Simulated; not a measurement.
**Single-point calculation, with input and output: MnO**

- system: MnO (4 atoms in the cell)
- method: DFT PBE+U, scalar-relativistic, plane waves, PAW, Ueff = 3.9 eV on Mn d, spin-polarised

The structure derives from an entry of the Crystallography Open Database. It belongs to a series of runs on one base structure; here: antiferromagnetic in the cell, signs +-. Figures and captions count atoms from 1; the log counts them from 0 in places.

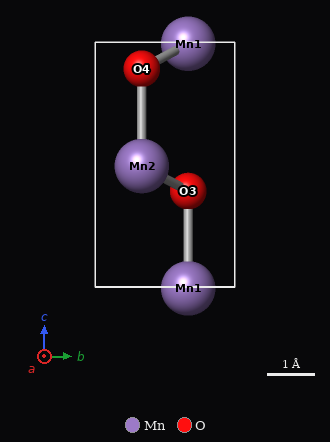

Figure 1. The input geometry (ball-and-stick view of the cell of the calculation, along the a axis; atoms are numbered from 1 in the order of the input).

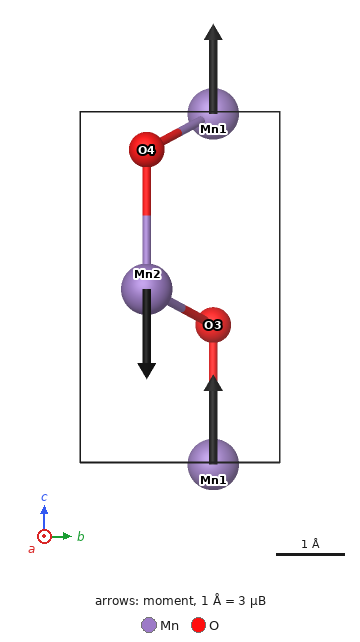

Figure 2. Magnetic moments of the sites as black arrows (ball-and-stick view of the cell of the calculation, along the a axis; atoms are numbered from 1 in the order of the input); small moments hardly show. The run is collinear, so the axis drawn is arbitrary. Site moments: Mn2 (−4.02 μB); Mn1 (4.02 μB); O4 (0.06 μB); O3 (−0.06 μB). They are counted near the atoms and needn't add up to the moment of the cell.

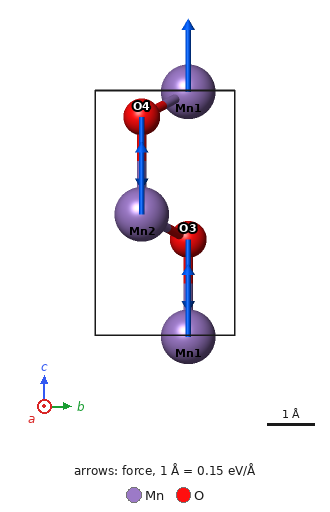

Figure 3. Forces on the atoms as blue arrows (ball-and-stick view of the cell of the calculation, along the a axis; atoms are numbered from 1 in the order of the input). The largest act on Mn1, Mn2 (0.23 eV/Å); O3, O4 (0.23 eV/Å). The geometry is not a stationary point of this energy.

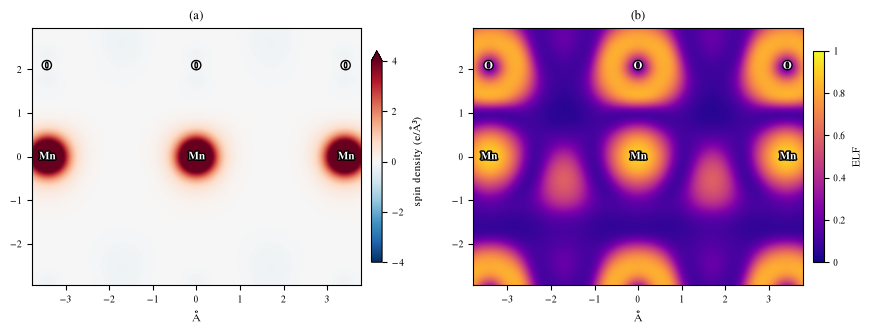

Figure 4. (a) spin density (up minus down); (b) electron localisation function on the (010) plane of the conventional cell of the magnetic structure. Atoms in the plane: Mn and O. Mn–O (2.07 Å): the ELF is about 0.15 at the midpoint. The strong features right at Mn lie inside the PAW spheres (semicore, d or f shells) and say nothing about bonding. The cell of the calculation (4 atoms) carries 0.0 μB net. In a PAW calculation such maps are meaningful between the atoms, not at the nuclei.

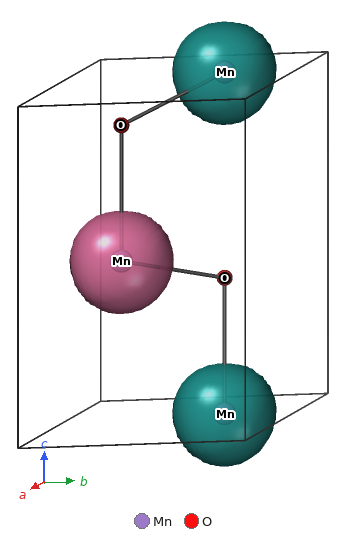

Figure 5. Isosurfaces of the magnetisation density (up minus down) at +0.5 (teal) and −0.5 e/Å³ (pink), seen slightly off an axis. Sticks mark near contacts. The outline is the cell set on symmetry axes of the magnetic structure. The cell of the calculation (4 atoms) carries 0.0 μB net.

The input that produced these results follows, with the program's output.

## Input
```yaml
crystal:
  lattice:
    - [3.4266587159, 0.0, 0.0]
    - [-1.713329358, 2.9675734981, 0.0]
    - [0.0, 0.0, 5.2141333146]
  atoms:
    - { symbol: Mn, position: [0.3333333333, 0.6666666667, -0.0056485177], spin: 5.0 }
    - { symbol: Mn, position: [0.6666666667, 0.3333333333, 0.4943514823], spin: -5.0 }
    - { symbol: O, position: [0.3333333333, 0.6666666667, 0.3920785177] }
    - { symbol: O, position: [0.6666666667, 0.3333333333, 0.8920785177] }
basis:
  ecutwfc: 420
  ecutrho_ratio: 4
kpoints:
  mp_grid: { grid: [10, 10, 6] }
hamiltonian:
  xc: pbe
  hubbard: { sites: [{ species: Mn, l: d, u_eff: 3.9 }] }
scf:
  occupations: { method: gaussian, width: 0.05 }
  lower_state_search: "off"
output:
  forces: true
  stress: true
  eigenvalues: true
  populations: true
  hubbard: { sites: [{ species: Mn, l: d }] }
  write_density: true
  write_potential: true
  elf: true
  volumetric_format: npy
magnetization:
  spin_polarized: true
checkpoint:
  read: start.run
  write: ck
  compress: false
  write_wavefunctions: false
  write_every: 100000
```

Run as:
```bash
dft run input.yaml --threads 4 --pin off --max-ram 9216MiB --backend cpu --events-out ev --progress --plain --runs-dir out
```

## Output
```
Mn: projections on atomic orbitals take those of the free atom [Ne] 3s2 3p6 3d5 4s2, of charge +0.00 (hamiltonian.pseudopotentials.projection_atoms); the dataset's partial waves leave at most 9.0e-7 of an orbital's norm unspanned inside its sphere
O: projections on atomic orbitals take those of the free atom [He] 2s2 2p4, of charge +0.00 (hamiltonian.pseudopotentials.projection_atoms); the dataset's partial waves leave at most 1.9e-8 of an orbital's norm unspanned inside its sphere
Engine: dft, x86_64-unknown-linux-gnu
Pseudopotentials: kind: paw
Pseudopotential: Mn, paw, valence charge 15, recommended cutoff 420 eV (normal), Mn.paw
Pseudopotential: O, paw, valence charge 6, recommended cutoff 420 eV (normal), O.paw
Functional definition: PBE
  parameter kappa = 0.804
  parameter beta = 0.06672455060314922
  exchange = pbe_x(kappa = kappa, mu = beta*pi^2/3)
  correlation = pbe_c(beta = beta)
Crystal: 4 atoms, lattice volume = 53.022 Å³
Basis set: ecut = 420 eV, 1037 PW (Γ), exchange–correlation on 48×48×72 points (8 copies of the dense FFT grid, shifted against one another)
Bands: 32, of which v1, the nominal top of the filled ones, is band 21 counted from 1 (20 counted from 0)
Symmetry: 6 space group operations
Space group: P3m1 (ITA 156), of the structure as read, at distance tolerance 3.8e-5 Å
Magnetic group: BNS 186.206 (UNI 1436), of the structure as read, at distance tolerance 3.8e-5 Å
k-points: 72 of 600 (time reversal used)
Non-local potential: Mn, projectors of the file, l = 0: 3, l = 1: 2, l = 2: 3, l = 3: 1
Non-local potential: O, projectors of the file, l = 0: 2, l = 1: 2, l = 2: 1
PAW form: soft (Blöchl's): semilocal exchange-correlation on the pseudo side does not see the compensation charge
PAW one-centre angular grid: Mn, 590 points (default); XC on 64 Gauss nodes
PAW one-centre angular grid: O, 110 points (default); XC on 64 Gauss nodes
Initial density: read from a saved state, or passed on in memory by an earlier SCF of this step, an earlier step, the calling program or the single point that the run made first
Stability of the state it starts from, as read at its close in the collinear treatment: not read negative (Ritz values of 1 − χ₀K, real part plus size of imaginary part, from 0.89 to 0.96, by its mixing steps under the symmetry group of the SCF that read it); its run was given moments
Starting moments: Σ|m| = 10 μB on 2 of 4 sites; this step starts from the density that it was given
Initial wavefunctions: pseudopotential atomic-orbital guess
Functional: x = pbe(κ = 0.804, μ = 0.2195149727645171), c = pbe(β = 0.06672455060314922)
iter 1 solved again at ethr=4.60e-8 eV; its pass at ethr=3.10e-3 eV (dr2=1.93e-5 eV) is discarded
SCF iter   1: F=—  HF=-8931.240690 eV  |F-HF|=—  |Δ(HF+E_count)|=         —  Δρ=1.46e-4 (↑1.46e-4 ↓1.46e-4)  dr2=1.84e-5  dr2_m=5.71e-6  M=0.000 μB ∫|m|=9.635 μB  β_m=0.30  ethr=4.60e-8  ⟨swp⟩=3.0  Hψ=29520  notcnv=0
preconditioner: auto → Resta (q_TF=auto, 2.624 Å⁻¹)  ε∞=5.2  [insulator: Δε(μ)=0.433 eV  Ē_g=12.752 eV  σ=0.050 eV  W_gap=1.00  n_scr=22 (ndim 8)  ℏωp=26.0 eV  f_vac=0.052  D(μ)=0.00/eV (n_scr^D=0)  ε∞_Penn≈5.2]
spin=Collinear: Resta preconditioning applied to the charge; magnetization (m = ρ↑ − ρ↓) channel mixes plain (no charge-response kernel on spin).
SCF iter   2: F=—  HF=-8931.240689 eV  |F-HF|=—  |Δ(HF+E_count)|=   1.53e-6  Δρ=9.94e-5 (↑9.94e-5 ↓9.94e-5)  dr2=6.43e-6  dr2_m=3.15e-6  M=0.000 μB ∫|m|=9.635 μB  β_m=0.54  ethr=4.38e-8  ⟨swp⟩=1.0  Hψ=4608  notcnv=0
SCF iter   3: F=—  HF=-8931.240690 eV  |F-HF|=—  |Δ(HF+E_count)|=   1.13e-6  Δρ=3.43e-5 (↑3.43e-5 ↓3.43e-5)  dr2=8.11e-7  dr2_m=4.25e-7  M=0.000 μB ∫|m|=9.635 μB  β_m=0.66  ethr=1.53e-8  ⟨swp⟩=3.0  Hψ=7237  notcnv=0
SCF iter   4: F=—  HF=-8931.240690 eV  |F-HF|=—  |Δ(HF+E_count)|=   4.42e-7  Δρ=9.19e-6 (↑9.19e-6 ↓9.19e-6)  dr2=1.17e-7  dr2_m=1.51e-8  M=0.000 μB ∫|m|=9.635 μB  β_m=0.66  ethr=1.93e-9  ⟨swp⟩=2.0  Hψ=6159  notcnv=0
SCF iter   5: F=-8931.240691 eV  HF=-8931.240691 eV  |F-HF|=2.06e-8  |Δ(HF+E_count)|=   5.56e-8  Δρ=4.71e-6 (↑4.71e-6 ↓4.71e-6)  dr2=2.80e-8  dr2_m=2.51e-9  M=0.000 μB ∫|m|=9.635 μB  ethr=2.38e-10  ⟨swp⟩=7.1  Hψ=24813  notcnv=0
SCF 1 converged in 5 iterations: F = -8931.240691 eV  dr2 = 2.80e-8
  greatest PAW one-centre occupation: 1.004 electrons in one spin orbital (limit 2), on the Mn atom at site 0 (counted from 0), in its partial waves of l = 1
SCF converged after 5 iterations
Magnetization: 0.0000 μB (21.0000 up, 21.0000 down)
Absolute magnetization: 9.6355 μB (∫|ρ↑−ρ↓|, with the PAW one-centre terms)
Spin contamination: 4.9478 ħ² per cell (⟨S²⟩ above its minimum at these occupations)
Per-site moments (μB) at R_I (Å): [(4.022901179113434, 0.8452091858407548), (-4.022901182604201, 0.8452091858407548), (-0.05534228779873358, 0.8452091858407548), (0.055342294530897805, 0.8452091858407548)]
Free energy (F): -8931.240691 eV
Harris-Foulkes:  -8931.240691 eV  (|F-HF|=2.06e-8)
Internal energy: -8931.240691 eV  (E = F + TS)
E sigma→0 (E₀):  -8931.240691 eV
Fermi energy:    9.753103 eV
--- Per-component energies (eV) ---
  E_band       = -629.851248
  E_kinetic    = 946.802402
  E_local      = -5216.773359  (includes V_loc(G=0)·N_el)
  E_nonlocal   = 604.169726
  E_hartree    = 2106.830961
  E_xc         = -368.849357
  E_vxc        = -471.065049  (∫ρ·V_xc dr)
  E_hubbard    = 1.265169  (on-site DFT+U / exact-exchange correction)
  E_vhub       = -17.996227  (the Hubbard potential's part of the band-sum identity)
  E_paw        = -2930.267724  (= ΣΔE_a)
  E_vpaw       = -688.653953  (= ΣTr[D̂ρ^β])
  E_aug_tail   = 0.004882  (compensation charges beyond the density's cutoff)
  E_ewald      = -4074.423390
  E_smearing   = -0.000000  (= −TS)
  E_closure    = -0.000000  (closes the sum)
  Σ components = -8931.240691   (vs F -8931.240691, Δ=0.00e0)
--- Forces (eV/Å), atoms counted from 1 ---
  atom   1  Mn     0.00000000    -0.00000000     0.23419710
  atom   2  Mn     0.00000000     0.00000000     0.23419715
  atom   3  O     -0.00000000     0.00000000    -0.23418584
  atom   4  O      0.00000000     0.00000000    -0.23418583
  max |Σ_I F_I| component: 2.26e-5 eV/Å
--- Stress (GPa, compression-positive) ---
        8.160225       0.000000       0.000000
        0.000000       8.160225      -0.000000
        0.000000      -0.000000       5.309332
  P = ⅓ Tr σ = 7.2099 GPa (72.099 kbar)
--- Band table (eV; the first three rows and the last of 144) ---
  k-point 0 ↑: bands = ["-71.2167", "-66.2667", "-39.9986", "-39.9620", "-39.9620", "-35.1627", "-35.1041", "-35.1041", "-8.8549", "-8.3136", "3.6344", "3.6344", "4.0888", "4.8750", "5.3890", "5.3890", "6.4456", "6.4456", "8.4598", "9.5271", "9.5271", "9.9634", "13.9703", "13.9703", "14.2907", "15.2881", "15.3296", "15.3296", "17.4255", "22.2072", "22.2072", "24.0215"]
  k-point 1 ↑: bands = ["-71.2167", "-66.2666", "-39.9986", "-39.9620", "-39.9620", "-35.1628", "-35.1041", "-35.1041", "-8.8203", "-8.3434", "3.6332", "3.6332", "3.9418", "4.9135", "5.3497", "5.3497", "6.4987", "6.4987", "8.3773", "9.5280", "9.5280", "10.3893", "13.9784", "13.9784", "14.1771", "15.0147", "15.3146", "15.3146", "17.8920", "22.1416", "22.1416", "23.3836"]
  k-point 2 ↑: bands = ["-71.2169", "-66.2665", "-39.9986", "-39.9620", "-39.9620", "-35.1629", "-35.1041", "-35.1041", "-8.7319", "-8.4224", "3.6306", "3.6306", "3.7166", "4.9145", "5.2800", "5.2800", "6.5965", "6.5965", "8.3319", "9.5296", "9.5296", "11.3147", "13.4969", "13.9948", "13.9948", "14.9169", "15.2841", "15.2841", "18.8944", "21.8761", "22.0217", "22.0217"]
  k-point 71 ↓: bands = ["-71.2150", "-66.2652", "-39.9963", "-39.9786", "-39.9731", "-35.1597", "-35.1272", "-35.1188", "-8.3827", "-8.1440", "3.7564", "4.0400", "4.2823", "4.6126", "5.2198", "5.6693", "5.9211", "6.7520", "7.2460", "7.6401", "8.5508", "12.7502", "13.9205", "14.0380", "14.3605", "14.7019", "16.4670", "17.1596", "17.9138", "18.2470", "18.6883", "19.9124"]
Occupation matrices written to [file]
--- Löwdin populations: 4 sites ---
  site symbol       q [e]    m [muB]
     0     Mn     13.7447     4.6748
     1     Mn     13.7447    -4.6748
     2      O      7.1094    -0.0997
     3      O      7.1094     0.0997
  spilling = 0.006946 (of n_electrons = 42.000000)
--- Occupation matrices: 2 shells (run DFT+U table (all-electron-ortho-atomic); ε = 3.32e-3) ---
  Mn0 d_3D: site group C3v (3m)
  Mn0 d_3D up     Tr n = 4.9591  λ = 0.985 0.990 0.990 0.997 0.997  [z2 1.00 (T2 1.00) A1(1.00) | 2× x2-y2 0.36 (T2 1.00) E(1.00) | 2× xz 0.36 (E 1.00) E(1.00)]
  Mn0 d_3D dn     Tr n = 0.3041  λ = 0.039 0.039 0.072 0.072 0.083  [2× xz 0.38 (E 0.99) E(1.00) | 2× x2-y2 0.38 (T2 0.99) E(1.00) | z2 1.00 (T2 1.00) A1(1.00)]
  Mn1 d_3D: site group C3v (3m)
  Mn1 d_3D up     Tr n = 0.3041  λ = 0.039 0.039 0.072 0.072 0.083  [2× xz 0.38 (E 0.99) E(1.00) | 2× x2-y2 0.38 (T2 0.99) E(1.00) | z2 1.00 (T2 1.00) A1(1.00)]
  Mn1 d_3D dn     Tr n = 4.9591  λ = 0.985 0.990 0.990 0.997 0.997  [z2 1.00 (T2 1.00) A1(1.00) | 2× x2-y2 0.36 (T2 1.00) E(1.00) | 2× xz 0.36 (E 1.00) E(1.00)]
  Tr n, λ and their labels are of the run-group-symmetrised matrices; stabiliser: 12 of 24 elements of G0×{1,Θ} (closed), max defect 1.5e-9 at τ = 7.0e-4
```

## Results in brief

```json
{"quantity": "outcome", "value": "converged"}
{"quantity": "space group (tolerance 0.01 Å)", "value": "P6₃mc (186)"}
{"quantity": "electrons treated", "value": "42"}
{"quantity": "free energy", "value": "−8931.2407 eV"}
{"quantity": "Fermi energy", "value": "9.753 eV"}
{"quantity": "gap on the k-point mesh", "value": "0.43 eV"}
{"quantity": "net moment of the cell", "value": "0.00 μB"}
{"quantity": "integrated absolute moment", "value": "9.64 μB"}
{"quantity": "pressure", "value": "7.21 GPa"}
{"quantity": "largest force (length of the vector)", "value": "0.234 eV/Å"}
{"quantity": "hardware", "value": "4 threads of Intel Xeon @ 2.50GHz (Skylake/Cascade Lake), 12 GiB of memory available, shared host"}
{"quantity": "wall time", "value": "6.5 s (CPU time 24 s)"}
{"quantity": "peak memory", "value": "0.65 GiB"}
```

## Remarks

The program warns: the state was not tested for a lower one. The cell is under a pressure of 7.2 GPa at this level, so it is not at its equilibrium volume.
